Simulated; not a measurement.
## Single-point calculation, with input and output: ReB23N24 (part 1 of 2)

System: ReB23N24 (defect cell, 48 atoms in the cell).
Method: DFT PBE, scalar-relativistic, plane waves, PAW, spin-polarised.

The structure derives from an entry of the Crystallography Open Database.

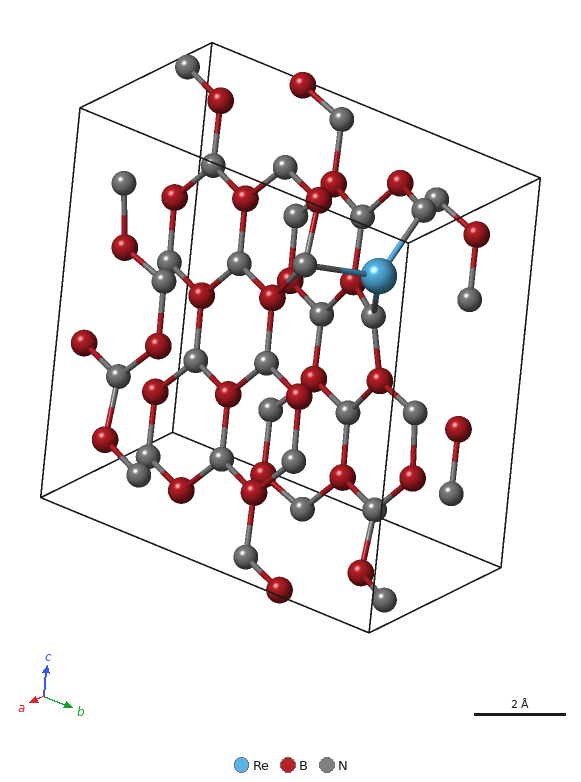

**Figure 1.** The structure (ball-and-stick view of the cell of the calculation, seen slightly off an axis). An atom can appear more than once, as a periodic image.

**Key numbers**

- outcome: converged
- electrons treated: 204
- free energy: −23721.5533 eV
- Fermi energy: 7.962 eV
- gap on the k-point mesh: 1.02 eV
- net moment of the cell: 0.00 μB
- integrated absolute moment: 0.00 μB
- largest force (length of the vector): 0.051 eV/Å
- hardware: 4 threads of Intel Xeon (Granite Rapids), 32 GiB of memory available, shared host
- wall time: 36 s (CPU time 2.3 min)
- peak memory: 2.1 GiB

Spin–orbit coupling is left out, which matters for Re.

**Input file**
```yaml
crystal:
  lattice:
    - [3.74736, -2.163539, -6.6357]
    - [3.74736, -2.163539, 6.6357]
    - [-7.49472, -4.327079, 0.0]
  atoms:
    - { symbol: Re, position: [0.8112359637, 0.8542146537, 0.8333879095] }
    - { symbol: B, position: [0.1986920526, 0.4703936496, 0.8334032381] }
    - { symbol: B, position: [0.3697608076, 0.619475772, 0.6628996101] }
    - { symbol: B, position: [0.8787045915, 0.1278116271, 0.6656597837] }
    - { symbol: B, position: [0.0241417103, 0.3080002967, 0.4999950618] }
    - { symbol: B, position: [0.5371068711, 0.7875149475, 0.4953749721] }
    - { symbol: B, position: [0.6955479853, 0.97001654, 0.3352192234] }
    - { symbol: B, position: [0.1936526747, 0.4682651315, 0.3315823076] }
    - { symbol: B, position: [0.3575297785, 0.641426552, 0.1668201892] }
    - { symbol: B, position: [0.8751788057, 0.125512501, 0.171439252] }
    - { symbol: B, position: [0.0463832481, 0.2955859822, 0.0011340805] }
    - { symbol: B, position: [0.5402984768, 0.789903255, 0.0039125751] }
    - { symbol: B, position: [0.6258642783, 0.3734738987, 0.8338619326] }
    - { symbol: B, position: [0.1290650139, 0.8780834674, 0.8338909448] }
    - { symbol: B, position: [0.292097018, 0.0438822151, 0.666740514] }
    - { symbol: B, position: [0.7903658016, 0.5417934722, 0.6652978595] }
    - { symbol: B, position: [0.9590242364, 0.71070607, 0.4988896774] }
    - { symbol: B, position: [0.4569062584, 0.2121447661, 0.5009069159] }
    - { symbol: B, position: [0.6235098329, 0.3799238917, 0.333560703] }
    - { symbol: B, position: [0.1238618174, 0.8802131256, 0.3341976149] }
    - { symbol: B, position: [0.2941011447, 0.0456182792, 0.1688608874] }
    - { symbol: B, position: [0.7898628727, 0.5451107292, 0.1668433195] }
    - { symbol: B, position: [0.9589686503, 0.7103788547, 0.0024567163] }
    - { symbol: B, position: [0.4592933453, 0.2109517252, 0.0010081379] }
    - { symbol: "N", position: [0.4593998576, 0.2084496982, 0.8338726678] }
    - { symbol: "N", position: [0.9751913555, 0.6945616336, 0.8338953812] }
    - { symbol: "N", position: [0.1268712411, 0.8758443417, 0.6655671684] }
    - { symbol: "N", position: [0.6252634559, 0.3744293474, 0.667414104] }
    - { symbol: "N", position: [0.7922060436, 0.5445465494, 0.4990686556] }
    - { symbol: "N", position: [0.2896095756, 0.0466506709, 0.5005864412] }
    - { symbol: "N", position: [0.4572031434, 0.2141244618, 0.3347709945] }
    - { symbol: "N", position: [0.9563127307, 0.7132237879, 0.3329761303] }
    - { symbol: "N", position: [0.1270629711, 0.8792958224, 0.1686796728] }
    - { symbol: "N", position: [0.6229191999, 0.3799078418, 0.1671601717] }
    - { symbol: "N", position: [0.7916729241, 0.5409688358, 0.0003278054] }
    - { symbol: "N", position: [0.2953284821, 0.0440335779, 0.0021932493] }
    - { symbol: "N", position: [0.9136474862, 0.1190278506, 0.8334173313] }
    - { symbol: "N", position: [0.3728343912, 0.6282497621, 0.8334077221] }
    - { symbol: "N", position: [0.5461445245, 0.7530634915, 0.6502690982] }
    - { symbol: "N", position: [0.0292451885, 0.3073401948, 0.6665259516] }
    - { symbol: "N", position: [0.1902343142, 0.4707704446, 0.4979295213] }
    - { symbol: "N", position: [0.7041958909, 0.9613182667, 0.5012470439] }
    - { symbol: "N", position: [0.8591250321, 0.1398549747, 0.3355845147] }
    - { symbol: "N", position: [0.356881873, 0.6377305878, 0.3312297147] }
    - { symbol: "N", position: [0.5257621934, 0.8061863472, 0.1688843994] }
    - { symbol: "N", position: [0.0362681895, 0.2935361265, 0.1655517498] }
    - { symbol: "N", position: [0.1960793524, 0.4742553075, 0.0002862951] }
    - { symbol: "N", position: [0.7294429821, 0.9360435564, 0.0166252314] }
magnetization:
  spin_polarized: true
basis:
  ecutwfc: 420
  fft_grid_basis: typed
kpoints:
  mp_grid: { grid: [2, 2, 2] }
hamiltonian:
  xc: pbe
  pseudopotentials: { kind: paw }
scf:
  occupations: { method: gaussian, width: 0.05 }
  n_extra_bands: 18
output:
  forces: true
  stress: false
  eigenvalues: true
  bader: false
  write_density: false
  volumetric_format: npy
  populations: true
  band_densities:
    - { e_range: [-1.11, -0.5] }
    - { e_range: [0.5, 1.11] }
    - { e_range: [-0.76, -0.48] }
    - { e_range: [0.48, 0.81] }
    - { e_range: [0.98, 1.46] }
  dos:
    e_range: [-30, 8]
    de: 0.02
    method: { smearing: { sigma: 0.03, scheme: gaussian } }
    projected: { site_lists: { B: [B], "N": ["N"], Re: [Re] } }
checkpoint:
  read: start.run
  write: ck
  compress: false
  write_wavefunctions: false
  write_every: 100000
```

Command:
```bash
dft run input.yaml --threads 4 --pin off --max-ram 10240MiB --backend cpu --events-out ev --progress --plain --runs-dir out
```

**Output**
```
Warning: checkpoint.read: spin seed differs: saved a245f3af04be…, current 083a080d8c0e…; the loaded state replaces the seed-built initial guess (but the starting_ns of a DFT+U solve that opens without the state's occupation matrices), so the run may converge into the producing seed's basin, or, where the symmetry group that follows from this deck's starting moments and starting_ns does not hold the saved magnetisation, lose that magnetisation at its first build. Where atoms have moved since the state was saved, this difference can also decide whether moments are moved with them. A self-consistent run of this deck without the state starts from its starting moments and, under a DFT+U term, its starting_ns
scf.n_extra_bands = 18 over 102 filled bands (N_el = 204.0): the run solves 120 bands
Engine: dft, x86_64-unknown-linux-gnu
Pseudopotentials: kind: paw
Pseudopotential: Re, paw, valence charge 15, recommended cutoff 420 eV (normal), Re.paw
Pseudopotential: B, paw, valence charge 3, recommended cutoff 420 eV (normal), B.paw
Pseudopotential: N, paw, valence charge 5, recommended cutoff 420 eV (normal), N.paw
Functional definition: PBE
  parameter kappa = 0.804
  parameter beta = 0.06672455060314922
  exchange = pbe_x(kappa = kappa, mu = beta*pi^2/3)
  correlation = pbe_c(beta = beta)
Crystal: 48 atoms, lattice volume = 430.395 Å³
Basis set: ecut = 420 eV, 8413 PW (Γ), exchange–correlation on 108×108×120 points (8 copies of the dense FFT grid, shifted against one another)
Bands: 120, of which v1, the nominal top of the filled ones, is band 102 counted from 1 (101 counted from 0)
Symmetry: 1 space group operations
Space group: P1 (ITA 1), of the structure as read, at distance tolerance 7.6e-5 Å
k-points: 8
Non-local potential: Re, projectors of the file, l = 0: 3, l = 1: 2, l = 2: 2, l = 3: 1
Non-local potential: B, projectors of the file, l = 0: 2, l = 1: 2, l = 2: 1
Non-local potential: N, projectors of the file, l = 0: 2, l = 1: 2, l = 2: 1
PAW form: soft (Blöchl's): semilocal exchange-correlation on the pseudo side does not see the compensation charge
PAW one-centre angular grid: Re, 590 points (default); XC on 64 Gauss nodes
PAW one-centre angular grid: B, 110 points (default); XC on 64 Gauss nodes
PAW one-centre angular grid: N, 110 points (default); XC on 64 Gauss nodes
Initial density: read from a saved state, or passed on in memory by an earlier SCF of this step, an earlier step, the calling program or the single point that the run made first
Stability of the state it starts from, as read at its close in the collinear treatment: not read negative (Ritz values of 1 − χ₀K, real part plus size of imaginary part, from 0.93 to 0.95, by its mixing steps under no symmetry); its run was given moments
Initial wavefunctions: pseudopotential atomic-orbital guess
Functional: x = pbe(κ = 0.804, μ = 0.2195149727645171), c = pbe(β = 0.06672455060314922)
iter 1 solved again at ethr=1.11e-7 eV; its pass at ethr=3.10e-3 eV (dr2=2.26e-4 eV) is discarded
SCF iter   1: F=—  HF=-23721.553241 eV  |F-HF|=—  |Δ(HF+E_count)|=         —  Δρ=8.14e-7 (↑8.10e-7 ↓8.14e-7)  dr2=1.01e-8  dr2_m=1.28e-13  M=0.000 μB ∫|m|=0.000 μB  β_m=0.30  ethr=1.11e-7  ⟨swp⟩=3.9  Hψ=14416  notcnv=0
eigensolver tolerance schedule: the retry pair's looser diagonalisation over-reported the residual by 22404.24 of it (diagonalisation noise at 4.05 of the residual, at the tolerance the schedule requests for it); recorded, not acted on — ethr = c·dr2/N_el stays at c = 1.0e-1
preconditioner: auto → Resta (q_TF=auto, 2.409 Å⁻¹)  ε∞=5.0  [insulator: Δε(μ)=1.016 eV  Ē_g=12.509 eV  σ=0.050 eV  W_gap=1.00  n_scr=94 (ndim 8)  ℏωp=25.1 eV  f_vac=0.033  D(μ)=0.00/eV (n_scr^D=0)  ε∞_Penn≈5.0]
spin=Collinear: Resta preconditioning applied to the charge; magnetization (m = ρ↑ − ρ↓) channel mixes plain (no charge-response kernel on spin).
SCF iter   2: F=—  HF=-23721.553275 eV  |F-HF|=—  |Δ(HF+E_count)|=   3.38e-5  Δρ=4.66e-7 (↑4.63e-7 ↓4.66e-7)  dr2=4.04e-9  dr2_m=7.43e-14  M=0.000 μB ∫|m|=0.000 μB  β_m=0.36  ethr=4.95e-12  ⟨swp⟩=9.4  Hψ=8340  notcnv=0
SCF iter   3: F=-23721.553275 eV  HF=-23721.553275 eV  |F-HF|=9.17e-10  |Δ(HF+E_count)|=  8.00e-11  Δρ=2.15e-7 (↑2.14e-7 ↓2.15e-7)  dr2=1.15e-9  dr2_m=4.46e-14  M=0.000 μB ∫|m|=0.000 μB  ethr=1.98e-12  ⟨swp⟩=1.0  Hψ=4914  notcnv=0
SCF 1 converged in 3 iterations: F = -23721.553275 eV  dr2 = 1.15e-9
  greatest PAW one-centre occupation: 1.000 electrons in one spin orbital (limit 2), on the Re atom at site 0 (counted from 0), in its partial waves of l = 0
SCF converged after 3 iterations
Magnetization: 0.0000 μB (102.0000 up, 102.0000 down)
Absolute magnetization: 0.0000 μB (∫|ρ↑−ρ↓|, with the PAW one-centre terms)
Spin contamination: 0.0000 ħ² per cell (⟨S²⟩ above its minimum at these occupations)
Per-site moments (μB) at R_I (Å): [(4.8767934249063145e-8, 0.7919436781545546), (-3.144844061072564e-10, 0.5942570691597178), (6.798574639985625e-9, 0.5889093087443358), (6.648247061593549e-9, 0.5892248225270332), (-5.038184924221116e-10, 0.5907737127164571), (6.144932326772271e-9, 0.5891190920299759), (-9.690494855423674e-11, 0.5946363349620571), (-2.531151493907507e-12, 0.5946474703800116), (-9.068149497062705e-10, 0.5907788949121022), (6.177729174292956e-9, 0.5891339259296937), (6.6899835184841295e-9, 0.5891507592830707), (6.1784888116821885e-9, 0.5889878290905783), (-1.8796025488212027e-9, 0.5917129192952307), (-5.635693146543294e-9, 0.5969326481930524), (-1.09552374948983e-9, 0.5928156553432334), (-4.587701292855105e-9, 0.5972712580362278), (-1.411995398506983e-9, 0.5922849149143775), (-8.485258826470801e-10, 0.5925310817790354), (-7.410071786389617e-10, 0.5930076969341982), (-8.427866070279723e-10, 0.5930284726215338), (-1.34763163621621e-9, 0.5922681142498344), (-8.914154721111024e-10, 0.5925876181919512), (-5.467963450514968e-9, 0.5972571437603192), (-1.1337148014506338e-9, 0.5927814332801017), (1.9104823578395374e-9, 0.5917129192952307), (8.974797820588417e-9, 0.6076751731877605), (2.197963124566352e-9, 0.5928156553432334), (2.0723673160839934e-9, 0.5925310817790354), (2.6029158225602757e-9, 0.5930076969341982), (1.2276922933729716e-9, 0.5934541872571857), (7.369090139972055e-10, 0.5922681142498344), (4.332971342822896e-10, 0.5922849149143775), (2.0543061021397373e-9, 0.5930284726215338), (1.2104896835717653e-9, 0.5934404871097346), (2.0731934208943993e-9, 0.5925876181919512), (2.0461036150165067e-9, 0.5927814332801017), (-3.709777608568266e-8, 0.5891507592830707), (-3.047631626859969e-9, 0.5942570691597178), (-3.425266454631587e-8, 0.5889093087443358), (-1.374874855321888e-9, 0.5907737127164571), (-1.7623295580584189e-9, 0.5907850008274501), (-3.272030209507246e-9, 0.5946363349620571), (-1.1930065289429823e-9, 0.5908935582659994), (-9.32866072906723e-10, 0.5908894814571004), (-8.076379660411769e-10, 0.5907909040865355), (-3.843975699508756e-9, 0.5946474703800116), (-1.339768860568834e-9, 0.5907788949121022), (-3.534791002060891e-8, 0.5889878290905783)]
Free energy (F): -23721.553275 eV
Harris-Foulkes:  -23721.553275 eV  (|F-HF|=9.17e-10)
Internal energy: -23721.553275 eV  (E = F + TS)
E sigma→0 (E₀):  -23721.553275 eV
Fermi energy:    7.962250 eV
--- Per-component energies (eV) ---
  E_band       = -633.933205
  E_kinetic    = 4916.010833
  E_local      = -10132.022846  (includes V_loc(G=0)·N_el)
  E_nonlocal   = 1430.755127
  E_hartree    = 3429.851800
  E_xc         = -2589.331520
  E_vxc        = -3017.735816  (∫ρ·V_xc dr)
  E_paw        = -13545.826199  (= ΣΔE_a)
  E_vpaw       = -690.646974  (= ΣTr[D̂ρ^β])
  E_aug_tail   = 0.002276  (compensation charges beyond the density's cutoff)
  E_ewald      = -7230.992745
  E_smearing   = -0.000000  (= −TS)
  E_closure    = -0.000000  (closes the sum)
  Σ components = -23721.553275   (vs F -23721.553275, Δ=0.00e0)
```
